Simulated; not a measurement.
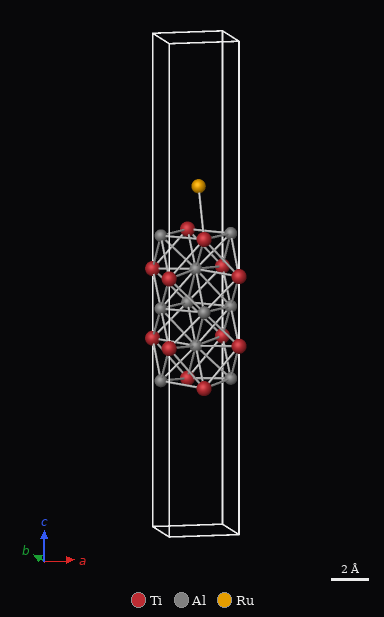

Ball-and-stick representation of a periodic structure, projected slightly off an axis. The simulation cell is drawn as a box.

Describe the crystal.

- The formula is Ti4Al6Ru.
- Atoms per cell: 11 (4 Ti, 6 Al, 1 Ru).
- Counting atoms within bonding range gives coordination numbers of Ti 8 to 12 (mean 10.2), Al 8 to 12 (mean 10.7) and Ru 1.

The cell started as a structure as deposited in the Crystallography Open Database, from which a slab was cut and an adsorbate added. Earlier steps of the study, as a rule a relaxation of our own, may have changed the cell and positions, so they can lie some per cent off the listed ones. It was set up as input for a calculation with the program.

Time and hardware: the PBE relaxation behind this was stopped at its time limit after 11 min of wall time on 2 threads of Arm Neoverse V1. Shared host; development build.
